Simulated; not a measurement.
**Rb3Sr: single points about a listed cell**

How do energy, forces, pressure and gap of Rb3Sr change under random distortions, swapped elements, distortions that keep the symmetry? Each case is one self-consistent run.

Program: an electronic-structure code. Level of theory: DFT PBE, scalar-relativistic, plane waves, PAW. These are calculated values, not measurements.

## (1) The system as given

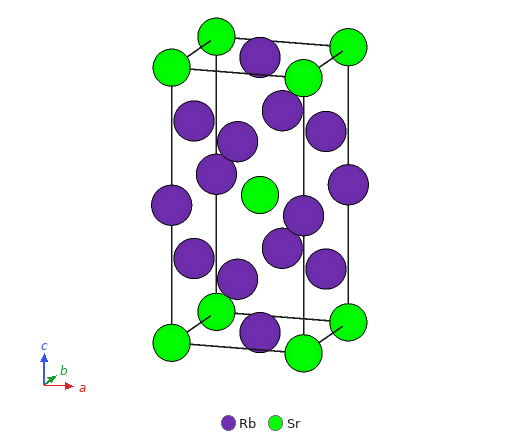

Start, viewed slightly off an axis; rubidium purple, strontium green. Atoms on the faces are drawn again on the opposite ones. The cell drawn here is the conventional one.

As a file:

```cif
data_structure
_symmetry_space_group_name_H-M 'I4/mmm'
_symmetry_Int_Tables_number 139
_cell_length_a 6.8235
_cell_length_b 6.8235
_cell_length_c 13.8649
_cell_angle_alpha 90.000
_cell_angle_beta 90.000
_cell_angle_gamma 90.000
_cell_volume 645.56
loop_
_atom_site_label
_atom_site_type_symbol
_atom_site_symmetry_multiplicity
_atom_site_Wyckoff_symbol
_atom_site_fract_x
_atom_site_fract_y
_atom_site_fract_z
_atom_site_occupancy
Rb1 Rb 4 d 0.00000 0.50000 0.25000 1
Rb2 Rb 2 b 0.50000 0.50000 0.00000 1
Sr1 Sr 2 a 0.00000 0.00000 0.00000 1
```

The structure comes from the Materials Project (structure only).

## (2) Random moves and strain, cell strained

Against the listed cell: strain xx, yy, zz, yz, xz, xy = +5.0, +3.6, +5.4, -1.5, -2.0, -1.1 %; atoms moved by 0.06 Å root mean square, at most 0.08 Å.

Contents of input.yaml:

```yaml
crystal:
  lattice:
    - [-3.7589817612, 3.4722100615, 7.3287356619]
    - [3.4816833612, -3.6742219459, 7.2916838289]
    - [3.6825580908, 3.5977982755, -7.4281546689]
  atoms:
    - { symbol: Rb, position: [0.7476909956, 0.2538593463, 0.4990606052] }
    - { symbol: Rb, position: [0.2613036431, 0.7531671063, 0.5140279052] }
    - { symbol: Rb, position: [0.4902581878, 0.5009505819, -0.008766708] }
    - { symbol: Sr, position: [0.0007471735, -0.0079770345, -0.0043218024] }
basis:
  ecutwfc: 420
kpoints:
  mp_grid: { grid: [6, 6, 8] }
hamiltonian:
  xc: pbe
scf:
  occupations: { method: gaussian, width: 0.1 }
output:
  forces: true
  stress: true
  eigenvalues: true
```

Run with:

```bash
dft run input.yaml --threads 1 --pin off --max-ram 1331MiB --backend cpu --events-out ev --progress --plain --runs-dir out
```

What it wrote, shortened:

```text
Warning: RAYON_NUM_THREADS=1 ignored (pool sized by the plan → 1); use --threads N
[...]
Pseudopotentials: kind: paw
Pseudopotential: Rb, paw, valence charge 9, recommended cutoff 420 eV (normal), Rb.paw
Pseudopotential: Sr, paw, valence charge 10, recommended cutoff 420 eV (normal), Sr.paw
Functional definition: PBE
[...]
Crystal: 4 atoms, lattice volume = 370.021 Å³
Basis set: ecut = 420 eV, 7209 PW (Γ), exchange–correlation on 120×120×128 points (8 copies of the dense FFT grid, shifted against one another)
Bands: 23, of which v1, the nominal top of the filled ones, is band 19 counted from 1 (18 counted from 0)
Symmetry: 1 space group operations
Space group: P1 (ITA 1), of the structure as read, at distance tolerance 7.2e-5 Å
k-points: 148 of 288 (time reversal used)
[...]
SCF iter   1: F=—  HF=-13345.683629 eV  |F-HF|=—  |Δ(HF+E_count)|=         —  Δρ=5.32e-4  dr2=1.69e-3  ethr=1.77e-3  ⟨swp⟩=10.0  Hψ=19153  notcnv=0
[...]
the mixing steps aren't corrected for partly filled atomic shells, since the memory limit or a GPU had no room for it. The iterations and, of several solutions, the one reached can differ
[...]
SCF iter   7: F=-13345.686538 eV  HF=-13345.686538 eV  |F-HF|=5.36e-9  |Δ(HF+E_count)|=   1.44e-8  Δρ=1.79e-6  dr2=2.58e-8  ethr=2.70e-10  ⟨swp⟩=9.3  Hψ=19079  notcnv=0
[...]
SCF converged after 7 iterations
Free energy (F): -13345.686538 eV
[...]
E sigma→0 (E₀):  -13345.674260 eV
Entropy (-TS):   -0.024556 eV (-6.139 meV/atom)
Fermi energy:    1.912673 eV
[...]
--- Forces (eV/Å), atoms counted from 1 ---
  atom   1  Rb    -0.00291420     0.01652207    -0.01134742
  atom   2  Rb    -0.01282401    -0.03559452    -0.00646024
  atom   3  Rb    -0.00632275     0.03032274     0.00424475
  atom   4  Sr     0.02206352    -0.01125137     0.01356434
[...]
--- Stress (GPa, compression-positive) ---
       -0.414658       0.050748       0.062653
        0.050748      -0.419323       0.046567
        0.062653       0.046567      -0.434348
  P = ⅓ Tr σ = -0.4228 GPa (-4.228 kbar)
--- Band table (eV; the first three rows and the last of 148) ---
  k-point 0: bands = ["-35.9808", "-26.8289", "-26.8255", "-26.8247", "-17.9094", "-17.9077", "-17.9043", "-10.9492", "-10.9440", "-10.9344", "-10.9104", "-10.9067", "-10.8963", "-10.8866", "-10.8856", "-10.8850", "-0.3383", "2.1972", "2.5834", "2.6713", "2.9383", "2.9940", "3.0358"]
[...]
```

It took 3.6 min on 1 thread of an x86-64 CPU, shared host; peak memory 1.2 GiB.

## (3) A distortion that keeps the symmetry

The change: strain xx, yy, zz, yz, xz, xy = +0.5, +0.5, +3.5, +0.0, +0.0, +0.0 %.

Contents of input.yaml:

```yaml
crystal:
  lattice:
    - [-3.4302627988, 3.4302627988, 7.1780077332]
    - [3.4302627988, -3.4302627988, 7.1780077332]
    - [3.4302627988, 3.4302627988, -7.1780077332]
  atoms:
    - { symbol: Rb, position: [0.75, 0.25, 0.5] }
    - { symbol: Rb, position: [0.25, 0.75, 0.5] }
    - { symbol: Rb, position: [0.5, 0.5, 0.0] }
    - { symbol: Sr, position: [0.0, 0.0, 0.0] }
basis:
  ecutwfc: 420
kpoints:
  mp_grid: { grid: [10, 10, 10] }
hamiltonian:
  xc: pbe
scf:
  occupations: { method: gaussian, width: 0.1 }
output:
  forces: true
  stress: true
  eigenvalues: true
```

Run with:

```bash
dft run input.yaml --threads 1 --pin off --max-ram 1331MiB --backend cpu --events-out ev --progress --plain --runs-dir out
```

What it wrote, shortened:

```text
Warning: RAYON_NUM_THREADS=1 ignored (pool sized by the plan → 1); use --threads N
[...]
Pseudopotentials: kind: paw
Pseudopotential: Rb, paw, valence charge 9, recommended cutoff 420 eV (normal), Rb.paw
Pseudopotential: Sr, paw, valence charge 10, recommended cutoff 420 eV (normal), Sr.paw
Functional definition: PBE
[...]
Crystal: 4 atoms, lattice volume = 337.846 Å³
Basis set: ecut = 420 eV, 6667 PW (Γ), exchange–correlation on 120×120×120 points (8 copies of the dense FFT grid, shifted against one another)
Bands: 23, of which v1, the nominal top of the filled ones, is band 19 counted from 1 (18 counted from 0)
Symmetry: 16 space group operations
Space group: I4/mmm (ITA 139), of the structure as read, at distance tolerance 7.0e-5 Å
k-points: 102 of 1000
[...]
SCF iter   1: F=—  HF=-13345.760345 eV  |F-HF|=—  |Δ(HF+E_count)|=         —  Δρ=5.75e-4  dr2=1.52e-3  ethr=1.77e-3  ⟨swp⟩=9.5  Hψ=12814  notcnv=0
[...]
SCF iter   7: F=-13345.763483 eV  HF=-13345.763483 eV  |F-HF|=1.63e-9  |Δ(HF+E_count)|=   2.60e-8  Δρ=1.60e-6  dr2=1.75e-8  ethr=2.70e-10  ⟨swp⟩=8.4  Hψ=12264  notcnv=0
[...]
SCF converged after 7 iterations
Free energy (F): -13345.763483 eV
[...]
E sigma→0 (E₀):  -13345.752014 eV
Entropy (-TS):   -0.022938 eV (-5.734 meV/atom)
Fermi energy:    2.300109 eV
[...]
--- Forces (eV/Å), atoms counted from 1 ---
  atom   1  Rb     0.00000000     0.00000000     0.00000000
  atom   2  Rb    -0.00000000     0.00000000     0.00000000
  atom   3  Rb     0.00000000     0.00000000     0.00000000
  atom   4  Sr     0.00000000     0.00000000    -0.00000000
[...]
--- Stress (GPa, compression-positive) ---
       -0.172467       0.000000      -0.000000
        0.000000      -0.172467       0.000000
        0.000000       0.000000      -0.236634
  P = ⅓ Tr σ = -0.1939 GPa (-1.939 kbar)
--- Band table (eV; the first three rows and the last of 102) ---
[... band rows left out ...]
[...]
```

Run time: 88 s. Hardware: 1 thread of an x86-64 CPU, shared host; peak memory 0.91 GiB.

## (4) One element swapped, cell strained: Sr → Mg, first probe

Against the listed cell: Mg takes all sites of Sr, and lengths are scaled by 0.962 as a first guess of the size; strain xx, yy, zz, yz, xz, xy = +2.1, +2.1, +5.1, +0.0, +0.0, +0.0 %.

Contents of input.yaml:

```yaml
crystal:
  lattice:
    - [-3.3515134498, 3.3515134498, 7.0101139142]
    - [3.3515134498, -3.3515134498, 7.0101139142]
    - [3.3515134498, 3.3515134498, -7.0101139142]
  atoms:
    - { symbol: Rb, position: [0.75, 0.25, 0.5] }
    - { symbol: Rb, position: [0.25, 0.75, 0.5] }
    - { symbol: Rb, position: [0.5, 0.5, 0.0] }
    - { symbol: Mg, position: [0.0, 0.0, 0.0] }
basis:
  ecutwfc: 420
kpoints:
  mp_grid: { grid: [4, 4, 4] }
hamiltonian:
  xc: pbe
scf:
  occupations: { method: gaussian, width: 0.1 }
output:
  forces: true
  stress: true
  eigenvalues: true
```

Run with:

```bash
dft run input.yaml --threads 1 --pin off --max-ram 1331MiB --backend cpu --events-out ev --progress --plain --runs-dir out
```

What it wrote:

```text
Warning: RAYON_NUM_THREADS=1 ignored (pool sized by the plan → 1); use --threads N
Engine: dft, x86_64-unknown-linux-gnu
Pseudopotentials: kind: paw
Pseudopotential: Rb, paw, valence charge 9, recommended cutoff 420 eV (normal), Rb.paw
Pseudopotential: Mg, paw, valence charge 10, recommended cutoff 420 eV (normal), Mg.paw
Functional definition: PBE
  parameter kappa = 0.804
  parameter beta = 0.06672455060314922
  exchange = pbe_x(kappa = kappa, mu = beta*pi^2/3)
  correlation = pbe_c(beta = beta)
Crystal: 4 atoms, lattice volume = 314.968 Å³
Basis set: ecut = 420 eV, 6143 PW (Γ), exchange–correlation on 120×120×120 points (8 copies of the dense FFT grid, shifted against one another)
Bands: 23, of which v1, the nominal top of the filled ones, is band 19 counted from 1 (18 counted from 0)
Symmetry: 16 space group operations
Space group: I4/mmm (ITA 139), of the structure as read, at distance tolerance 6.8e-5 Å
k-points: 13 of 64
Non-local potential: Rb, projectors of the file, l = 0: 3, l = 1: 2, l = 2: 2
Non-local potential: Mg, projectors of the file, l = 0: 3, l = 1: 2, l = 2: 1
PAW form: soft (Blöchl's): semilocal exchange-correlation on the pseudo side does not see the compensation charge
PAW one-centre angular grid: Rb, 110 points (default); XC on 64 Gauss nodes
PAW one-centre angular grid: Mg, 110 points (default); XC on 64 Gauss nodes
Initial density: superposition of atomic densities (neutral atoms: chi_scale 0, normalization atom), corrected by the library's trained network
Initial wavefunctions: pseudopotential atomic-orbital guess
Functional: x = pbe(κ = 0.804, μ = 0.2195149727645171), c = pbe(β = 0.06672455060314922)
SCF iter   1: F=—  HF=-11725.040471 eV  |F-HF|=—  |Δ(HF+E_count)|=         —  Δρ=8.30e-4  dr2=3.97e-3  ethr=1.77e-3  ⟨swp⟩=7.2  Hψ=1422  notcnv=0
preconditioner: auto → Kerker (q_TF=auto, 1.909 Å⁻¹)  [metal: Δε(μ)=0.102 eV  Ē_g=2.251 eV  σ=0.100 eV  W_gap=0.48  n_scr=36 (ndim 8)  ℏωp=4.7 eV  f_vac=0.000  D(μ)=3.75/eV (n_scr^D=14)]
SCF iter   2: F=—  HF=-11725.041787 eV  |F-HF|=—  |Δ(HF+E_count)|=   1.32e-3  Δρ=5.96e-4  dr2=2.39e-3  ethr=1.07e-5  ⟨swp⟩=2.0  Hψ=629  notcnv=0
SCF iter   3: F=—  HF=-11725.042465 eV  |F-HF|=—  |Δ(HF+E_count)|=   6.78e-4  Δρ=2.59e-4  dr2=3.50e-4  ethr=6.46e-6  ⟨swp⟩=2.0  Hψ=329  notcnv=0
SCF iter   4: F=—  HF=-11725.042379 eV  |F-HF|=—  |Δ(HF+E_count)|=   8.62e-5  Δρ=1.58e-4  dr2=1.33e-4  ethr=9.46e-7  ⟨swp⟩=2.5  Hψ=532  notcnv=0
SCF iter   5: F=—  HF=-11725.042388 eV  |F-HF|=—  |Δ(HF+E_count)|=   9.09e-6  Δρ=8.36e-5  dr2=5.89e-5  ethr=3.59e-7  ⟨swp⟩=1.9  Hψ=315  notcnv=0
SCF iter   6: F=—  HF=-11725.042240 eV  |F-HF|=—  |Δ(HF+E_count)|=   1.49e-4  Δρ=3.09e-5  dr2=1.03e-5  ethr=1.59e-7  ⟨swp⟩=2.0  Hψ=327  notcnv=0
SCF iter   7: F=—  HF=-11725.042237 eV  |F-HF|=—  |Δ(HF+E_count)|=   3.18e-6  Δρ=8.48e-6  dr2=2.80e-7  ethr=2.78e-8  ⟨swp⟩=2.0  Hψ=330  notcnv=0
Error: SIGTERM received: cancelled by the caller after 7 completed SCF iterations
```

Run time: 14 s. Hardware: 1 thread of an x86-64 CPU, shared host.

The run hit its time limit, so its numbers aren't used.

## (5) Summary of results

```
step                                    case  energy (meV/atom)  pressure (GPa)  largest force (eV/Å)  gap on the mesh (eV)
   2  random moves and strain, cell strained               +0.0            -0.4                  0.04                  0.00
   3    a distortion that keeps the symmetry             -19.4*            -0.2                  0.00                  0.00
```

Energies are counted from step 2, with the smearing taken to zero; a star marks another k mesh, which can shift energies by itself, so starred rows don't rank against the others. A gap of 0.00 means none on the mesh at this level.

In words: The distorted cells of the listed formula and level show no gap on the mesh.
